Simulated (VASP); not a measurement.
# NbCrP: cell size against the level of theory, part 3 of 5

How close do the usual functionals, with and without dispersion, come to the cell of NbCrP? The start is a computed cell from the Materials Project.

VASP 6.6.1, plane waves and PAW; the level of theory is named at each step.

Still holding for the runs below: The k-mesh is coarse for a metal.

So far. Step 2 (Relaxation with LDA): It ends with a largest force of 0.008 eV/Å and a pressure of -0.06 GPa. The conventional cell has a = 6.072, b = 3.547 and c = 7.199 Å. The moments are lost on the way, which shrinks a magnet's cell; a magnetic solution may have been missed.

**3. Relaxation with PBEsol**

This step: PBEsol, spin-polarised from a ferromagnetic start; plane waves and PAW (Nb_sv, Cr_pv, P) (VASP 6.6.1).

PBEsol restores the gradient expansion of exchange and is tuned for the cells of solids.

File INCAR:

```
SYSTEM = NbCrP
PREC = Accurate
ENCUT = 520
EDIFF = 1E-06
NELM = 100
ISMEAR = -1
SIGMA = 0.05
LREAL = .FALSE.
ALGO = Normal
GGA = PS
NBANDS = 87
ISPIN = 2
MAGMOM = 0 0 0 0 3 3 3 3 0 0 0 0
LASPH = .TRUE.
LMAXMIX = 4
LORBIT = 11
LWAVE = .FALSE.
LCHARG = .FALSE.
KPAR = 8
IBRION = 2
NSW = 60
ISIF = 3
EDIFFG = -0.01
```

File POSCAR:

```
NbCrP
1.0
    6.2884547106      0.0000000000      0.0000000000
    0.0000000000      3.5360822200      0.0000000000
    0.0000000000      0.0000000000      7.4213666007
Nb Cr P
4 4 4
Direct
    0.5300557600      0.2500000000      0.8267057800
    0.0300557600      0.2500000000      0.6732942200
    0.9699442400      0.7500000000      0.3267057700
    0.4699442400      0.7500000000      0.1732942300
    0.3570215600      0.7500000000      0.5622066200
    0.1429784400      0.2500000000      0.0622066200
    0.8570215600      0.7500000000      0.9377933800
    0.6429784400      0.2500000000      0.4377933800
    0.2699073200      0.2500000000      0.3705804100
    0.7699073200      0.2500000000      0.1294195900
    0.7300926800      0.7500000000      0.6294195900
    0.2300926800      0.7500000000      0.8705804100
```

File KPOINTS:

```
Automatic mesh
0
Gamma
4 6 3
0 0 0
```

PAW data sets: Nb_sv, Cr_pv and P (PBE family, release 64).

Command:

```
$ mpirun -np 8 vasp_std
```

The log of the run:

```text
[banner, memory and clock lines left out]
running    8 mpi-ranks, on    1 nodes
 distrk:  each k-point on    1 cores,    8 groups
 distr:  one band on    1 cores,    1 groups

 POSCAR found type information on POSCAR NbCrP
 POSCAR found :  3 types and      12 ions
 [... a notice as in an earlier step ...]

 [... a notice as in an earlier step ...]

 LDA part: xc-table for (Slater+PW92), standard interpolation
 POSCAR, INCAR and KPOINTS ok, starting setup
 FFT: planning ... GRIDC
 FFT: planning ... GRID_SOFT
 FFT: planning ... GRID
 WAVECAR not read
 entering main loop
       N       E                     dE             d eps       ncg     rms          rms(c)
DAV:   1     0.159243064445E+04    0.15924E+04   -0.61642E+04  8376   0.151E+03
DAV:   2     0.229075992306E+02   -0.15695E+04   -0.15014E+04  8352   0.552E+02
DAV:   3    -0.112927230360E+03   -0.13583E+03   -0.12621E+03 12017   0.152E+02
DAV:   4    -0.125372055472E+03   -0.12445E+02   -0.12136E+02 12496   0.409E+01
DAV:   5    -0.126383851568E+03   -0.10118E+01   -0.10047E+01 14472   0.993E+00    0.389E+01
DAV:   6    -0.125011963502E+03    0.13719E+01   -0.69632E+01  9936   0.433E+01    0.309E+01
DAV:   7    -0.122385111009E+03    0.26269E+01   -0.51460E+01 10585   0.465E+01    0.246E+01
DAV:   8    -0.117218582877E+03    0.51665E+01   -0.11419E+01 10365   0.181E+01    0.595E+00
DAV:   9    -0.117401767898E+03   -0.18319E+00   -0.16282E+00 12920   0.439E+00    0.312E+00
DAV:  10    -0.117381538258E+03    0.20230E-01   -0.20169E-01 11036   0.177E+00    0.177E+00
DAV:  11    -0.117390388978E+03   -0.88507E-02   -0.55551E-02 12017   0.107E+00    0.760E-01
DAV:  12    -0.117392874012E+03   -0.24850E-02   -0.98576E-03 12507   0.407E-01    0.377E-01
DAV:  13    -0.117393639260E+03   -0.76525E-03   -0.15853E-03 11945   0.147E-01    0.189E-01
DAV:  14    -0.117393821881E+03   -0.18262E-03   -0.36358E-04 12573   0.946E-02    0.687E-02
DAV:  15    -0.117393827775E+03   -0.58936E-05   -0.70381E-05 11753   0.354E-02    0.292E-02
DAV:  16    -0.117393826639E+03    0.11358E-05   -0.11590E-05 11649   0.130E-02    0.133E-02
DAV:  17    -0.117393825849E+03    0.78949E-06   -0.98112E-07  5490   0.532E-03
   1 F= -.11739383E+03 E0= -.11735121E+03  d E =-.117394E+03  mag=     5.5659
 curvature:   0.00 expect dE= 0.000E+00 dE for cont linesearch  0.000E+00
 trial: gam= 0.00000 g(F)=  0.135E-01 g(S)=  0.101E+01 ort = 0.000E+00 (trialstep = 0.100E+01)
 search vector abs. value=  0.103E+01
 bond charge predicted
       N       E                     dE             d eps       ncg     rms          rms(c)
DAV:   1    -0.134053752618E+03   -0.16660E+02   -0.39359E+02  8366   0.125E+02    0.449E+01
DAV:   2    -0.146891977581E+03   -0.12838E+02   -0.14951E+02  9329   0.742E+01    0.490E+01
DAV:   3    -0.121003193847E+03    0.25889E+02   -0.12791E+02  9545   0.698E+01    0.211E+01
DAV:   4    -0.116937785728E+03    0.40654E+01   -0.16389E+01  9720   0.189E+01    0.860E+00
DAV:   5    -0.116916894523E+03    0.20891E-01   -0.18846E+00 13353   0.450E+00    0.576E+00
DAV:   6    -0.116887616538E+03    0.29278E-01   -0.24713E-01 12987   0.195E+00    0.356E+00
DAV:   7    -0.116925565849E+03   -0.37949E-01   -0.28633E-01 13608   0.207E+00    0.131E+00
DAV:   8    -0.116952808309E+03   -0.27242E-01   -0.61489E-02 12970   0.889E-01    0.845E-01
DAV:   9    -0.116968604038E+03   -0.15796E-01   -0.27746E-02 13760   0.660E-01    0.539E-01
DAV:  10    -0.116974404894E+03   -0.58009E-02   -0.10255E-02 11985   0.434E-01    0.365E-01
DAV:  11    -0.116974370618E+03    0.34276E-04   -0.22187E-03 11538   0.192E-01    0.226E-01
DAV:  12    -0.116974315041E+03    0.55577E-04   -0.40765E-04 12482   0.898E-02    0.791E-02
DAV:  13    -0.116974321597E+03   -0.65567E-05   -0.69718E-05 12617   0.410E-02    0.283E-02
DAV:  14    -0.116974320567E+03    0.10307E-05   -0.12873E-05 10864   0.186E-02    0.180E-02
DAV:  15    -0.116974319545E+03    0.10217E-05   -0.37383E-06  8136   0.109E-02    0.719E-03
DAV:  16    -0.116974319226E+03    0.31922E-06   -0.10116E-06  5520   0.466E-03
   2 F= -.11697432E+03 E0= -.11693012E+03  d E =0.419507E+00  mag=     3.8127
[... from here on, the cycles between the ionic steps are left out ...]
   3 F= -.11759147E+03 E0= -.11754685E+03  d E =-.197641E+00  mag=     4.8932
   4 F= -.11759156E+03 E0= -.11754694E+03  d E =-.197736E+00  mag=     4.8794
   5 F= -.11759909E+03 E0= -.11755459E+03  d E =-.753108E-02  mag=     4.8369
   6 F= -.11760208E+03 E0= -.11755761E+03  d E =-.105162E-01  mag=     4.7914
   7 F= -.11760616E+03 E0= -.11756156E+03  d E =-.407896E-02  mag=     4.7679
   8 F= -.11760645E+03 E0= -.11756180E+03  d E =-.437535E-02  mag=     4.7594
   9 F= -.11760657E+03 E0= -.11756174E+03  d E =-.120045E-03  mag=     4.6935
  10 F= -.11760674E+03 E0= -.11756197E+03  d E =-.284209E-03  mag=     4.7211
  11 F= -.11760703E+03 E0= -.11756214E+03  d E =-.289533E-03  mag=     4.6976
  12 F= -.11760704E+03 E0= -.11756212E+03  d E =-.306387E-03  mag=     4.6892
 curvature:  -1.52 expect dE=-0.337E-03 dE for cont linesearch -0.117E-06
 trial: gam= 0.03027 g(F)=  0.139E-03 g(S)=  0.820E-04 ort = 0.103E-04 (trialstep = 0.942E+00)
 search vector abs. value=  0.223E-03
 bond charge predicted
       N       E                     dE             d eps       ncg     rms          rms(c)
DAV:   1    -0.117607234241E+03   -0.19033E-03   -0.47427E-02  8666   0.212E+00    0.307E-01
DAV:   2    -0.117609943260E+03   -0.27090E-02   -0.18064E-02  9008   0.817E-01    0.512E-01
DAV:   3    -0.117607267741E+03    0.26755E-02   -0.62870E-03  8791   0.531E-01    0.131E-01
DAV:   4    -0.117607112527E+03    0.15521E-03   -0.80764E-04 10765   0.149E-01    0.371E-02
DAV:   5    -0.117607105372E+03    0.71554E-05   -0.79529E-05 13121   0.380E-02    0.201E-02
DAV:   6    -0.117607104375E+03    0.99741E-06   -0.15244E-05 13912   0.139E-02    0.120E-02
DAV:   7    -0.117607104022E+03    0.35251E-06   -0.32335E-06  8153   0.777E-03
  13 F= -.11760710E+03 E0= -.11756220E+03  d E =-.600943E-04  mag=     4.7012
 trial-energy change:   -0.000060  1 .order   -0.000081   -0.000209    0.000047
 step:   0.6757(harm=  0.7682)  dis= 0.00065  next Energy=  -117.607111 (dE=-0.672E-04)
 reached required accuracy - stopping structural energy minimisation
```

The job ended after 11 min (8 MPI ranks of AMD EPYC 9R45, shared host; peak memory 5.6 GiB; 89 min of CPU time).

Parts of OUTCAR (step 3):

```text
 Found     24 irreducible k-points:

   NELECT =     120.0000    total number of electrons

 E-fermi :  12.4300

 spin component 1
 k-point     1 :       0.0000    0.0000    0.0000
  band No.  band energies     occupation
    ...
     59      11.8219      0.99999
     60      11.9193      0.99996
     61      12.1474      0.99650
     62      12.1868      0.99234
     63      12.4225      0.53717
     64      12.7632      0.00127
     65      12.9984      0.00001
     66      13.1216      0.00000
     67      13.4138      0.00000
     68      13.4937      0.00000
    ...

 k-point     2 :       0.2500    0.0000    0.0000
  band No.  band energies     occupation
    ...
     58      11.6823      1.00000
     59      11.7273      1.00000
     60      11.9362      0.99995
     61      12.1909      0.99170
     62      12.2789      0.95359
     63      12.6569      0.01059
     64      12.6812      0.00654
     65      12.7628      0.00128
     66      13.1032      0.00000
     67      13.4707      0.00000
    ...

 k-point     3 :       0.5000    0.0000    0.0000
  band No.  band energies     occupation
    ...
     60      12.0367      0.99962
     61      12.1430      0.99680
     62      12.1430      0.99680
     63      12.2602      0.96756
     64      12.2602      0.96756
     65      13.0974      0.00000
     66      13.0974      0.00000
     67      13.2129      0.00000
     68      13.2129      0.00000
     69      14.3858      0.00000
    ...

 k-point     4 :       0.0000    0.1667    0.0000
  band No.  band energies     occupation
    ...
     58      11.5516      1.00000
     59      11.6388      1.00000
     60      12.0733      0.99920
     61      12.2249      0.98372
     62      12.3783      0.73785
     63      12.4788      0.27367
     64      12.8409      0.00027
     65      12.8800      0.00012
     66      13.2882      0.00000
     67      13.3782      0.00000
    ...

  Total       -0.0632296     -0.1109283     -0.0829088      0.0000000      0.0000000      0.0000000
  in kB       -0.6398538     -1.1225419     -0.8389975      0.0000000      0.0000000      0.0000000
  external PRESSURE =      -0.8671310 kB  Pullay stress =       0.0000000 kB

  energy-cutoff  :      520.00
  volume of cell :      158.33
      direct lattice vectors                 reciprocal lattice vectors
     6.193773307 -0.000000000  0.000000000     0.161452470 -0.000000000  0.000000000
     0.000000000  3.497834996  0.000000000     0.000000000  0.285891130  0.000000000
     0.000000000  0.000000000  7.307953110     0.000000000  0.000000000  0.136837222

 POSITION                                       TOTAL-FORCE (eV/Angst)
 -----------------------------------------------------------------------------------
      3.29580      0.87446      6.04734         0.002868     -0.000000     -0.000736
      0.19892      0.87446      4.91459         0.002868     -0.000000      0.000736
      5.99486      2.62338      2.39337        -0.002868      0.000000     -0.000736
      2.89797      2.62338      1.26061        -0.002868      0.000000      0.000736
      2.21873      2.62338      4.08097         0.005450     -0.000000      0.003106
      0.87816      0.87446      0.42699        -0.005450      0.000000      0.003106
      5.31562      2.62338      6.88096         0.005450     -0.000000     -0.003106
      3.97504      0.87446      3.22699        -0.005450      0.000000     -0.003106
      1.66666      0.87446      2.68573        -0.001893      0.000000      0.005517
      4.76354      0.87446      0.96824        -0.001893      0.000000     -0.005517
      4.52712      2.62338      4.62222         0.001893     -0.000000     -0.005517
      1.43023      2.62338      6.33971         0.001893     -0.000000      0.005517
 -----------------------------------------------------------------------------------
    total drift:                                0.000237      0.000000     -0.000182

  FREE ENERGIE OF THE ION-ELECTRON SYSTEM (eV)
  ---------------------------------------------------
  free  energy   TOTEN  =      -117.6071040221 eV

  energy  without entropy=     -117.5173006592  energy(sigma->0) =     -117.56220234

 total charge
# of ion       s       p       d       tot
------------------------------------------
    1        2.161   6.033   2.504  10.697
    2        2.161   6.033   2.504  10.697
    3        2.161   6.033   2.504  10.697
    4        2.161   6.033   2.504  10.697
    5        0.335   6.395   4.386  11.116
    6        0.335   6.395   4.386  11.116
    7        0.335   6.395   4.386  11.116
    8        0.335   6.395   4.386  11.116
    9        0.988   1.540   0.000   2.529
   10        0.988   1.540   0.000   2.529
   11        0.988   1.540   0.000   2.529
   12        0.988   1.540   0.000   2.529
--------------------------------------------------
tot         13.937  55.872  27.560  97.369

 magnetization (x)
# of ion       s       p       d       tot
------------------------------------------
    1       -0.002   0.001  -0.002  -0.003
    2       -0.002   0.001  -0.002  -0.003
    3       -0.002   0.001  -0.002  -0.003
    4       -0.002   0.001  -0.002  -0.003
    5        0.008   0.018   1.096   1.122
    6        0.008   0.018   1.096   1.122
    7        0.008   0.018   1.096   1.122
    8        0.008   0.018   1.096   1.122
    9       -0.004  -0.016   0.000  -0.019
   10       -0.004  -0.016   0.000  -0.019
   11       -0.004  -0.016   0.000  -0.019
   12       -0.004  -0.016   0.000  -0.019
--------------------------------------------------
tot          0.009   0.012   4.375   4.396

[... 9 parts as in an earlier step ...]

[... 9 further parts left out ...]
```

The magnetic state follows from one typed start and may not be the lowest. The PAW data sets were made with PBE, which is usual practice but a small mismatch for other functionals.

Step by step:

| step | energy less that of the first step (eV) | largest force (eV/Å) | pressure (GPa) | volume (Å³) |
| --- | --- | --- | --- | --- |
| 1 | 0.0000 | 0.2372 | -8.88 | 165.03 |
| 2 | 0.4195 | 0.2583 | 19.67 | 147.48 |
| 3 | -0.1976 | 0.1995 | -0.11 | 158.38 |
| 4 | -0.1977 | 0.1979 | 0.10 | 158.25 |
| 5 | -0.2053 | 0.1088 | 0.06 | 158.26 |
| 6 | -0.2083 | 0.1375 | 0.04 | 158.28 |
| 7 | -0.2123 | 0.0369 | -0.13 | 158.38 |
| 8 | -0.2126 | 0.0220 | -0.20 | 158.41 |
| 9 | -0.2127 | 0.0165 | 0.38 | 158.00 |
| 10 | -0.2129 | 0.0181 | 0.18 | 158.17 |
| 11 | -0.2132 | 0.0179 | 0.09 | 158.19 |
| 12 | -0.2132 | 0.0232 | 0.08 | 158.19 |
| 13 | -0.2133 | 0.0063 | -0.09 | 158.33 |

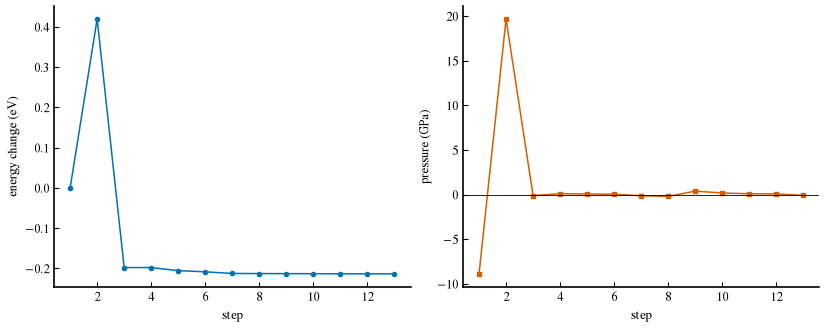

Energy and pressure along the relaxation.

| conventional cell, symmetrised | before | after | change |
| --- | --- | --- | --- |
| a (Å) | 6.288 | 6.194 | -1.5 % |
| b (Å) | 3.536 | 3.498 | -1.1 % |
| c (Å) | 7.421 | 7.308 | -1.5 % |
| volume (Å³/atom) | 13.75 | 13.19 | -4.1 % |

The atoms that moved most (Å, as changes of fractional coordinates times the final cell):

| atom | dx | dy | dz | length |
| --- | --- | --- | --- | --- |
| Cr8 | -0.007 | 0.000 | 0.028 | 0.029 |
| Cr6 | -0.007 | 0.000 | -0.028 | 0.029 |
| Cr7 | 0.007 | 0.000 | 0.028 | 0.029 |
| Cr5 | 0.007 | 0.000 | -0.028 | 0.029 |
| P11 | 0.005 | 0.000 | 0.022 | 0.023 |
| P12 | 0.005 | 0.000 | -0.022 | 0.023 |
| P9 | -0.005 | 0.000 | -0.022 | 0.023 |
| P10 | -0.005 | 0.000 | 0.022 | 0.023 |

Final coordinates:

```xyz
12
Lattice="6.1938 0.0000 0.0000 0.0000 3.4978 0.0000 0.0000 0.0000 7.3080" Properties=species:S:1:pos:R:3 pbc="T T T"
Nb    3.2958    0.8745    6.0473
Nb    0.1989    0.8745    4.9146
Nb    5.9949    2.6234    2.3934
Nb    2.8980    2.6234    1.2606
Cr    2.2187    2.6234    4.0810
Cr    0.8782    0.8745    0.4270
Cr    5.3156    2.6234    6.8810
Cr    3.9750    0.8745    3.2270
P     1.6667    0.8745    2.6857
P     4.7635    0.8745    0.9682
P     4.5271    2.6234    4.6222
P     1.4302    2.6234    6.3397
```

Numbers from this step:

- free energy (TOTEN): -117.6071 eV
- energy at zero smearing: -117.5622 eV
- Fermi energy: 12.43 eV
- pressure: -0.08671 GPa
- moment of the cell, from the last line of the log: 4.701 μB
- SCF cycles over all ionic steps: 122

Spin moment in the PAW sphere by atom:

| atom | spin moment in the PAW sphere (μB) |
| --- | --- |
| Nb1 | 0.00 |
| Nb2 | 0.00 |
| Nb3 | 0.00 |
| Nb4 | 0.00 |
| Cr5 | 1.12 |
| Cr6 | 1.12 |
| Cr7 | 1.12 |
| Cr8 | 1.12 |
| P9 | -0.02 |
| P10 | -0.02 |
| P11 | -0.02 |
| P12 | -0.02 |

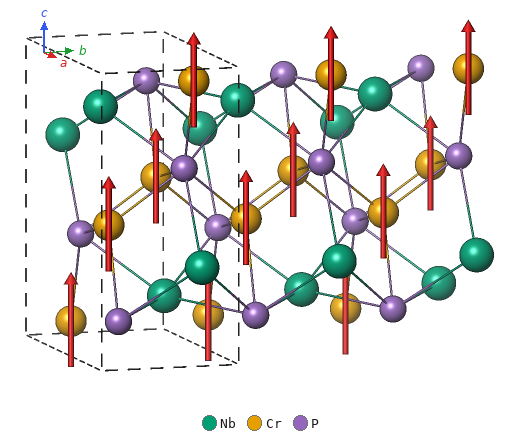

Spin moment in the PAW sphere as arrows, the longest 1.12 μB. Up and down stand for the sign. Arrows give size and sign along the axis of quantisation, drawn up and down the page. 1×3×1 cells are drawn.

It ends at 13.19 Å³/atom, -4.1 % from the start, with -0.09 GPa left. The conventional cell has a = 6.194, b = 3.498 and c = 7.308 Å. The largest moment is 1.12 μB.

[end of part 3 of 5]

[Lines on the potential files, build, host, timing and source positions are cut from VASP's logs without a mark.]

[Logs are printed without paths, hosts, clocks, repeated set-up lines and the standing remarks that a program may print on its own settings, such as how far it seeks lower states.]

[Hosts, paths, dates, database ids (printed as entryN), source tags and the programs' standing remarks are cut or masked in the printed files.]

[A measured line is paired with the nearest computed mode of its activity, which favours agreement.]

[In band tables of VASP the shares of atoms and orbitals are scaled to a sum of 1 inside the atoms' spheres.]
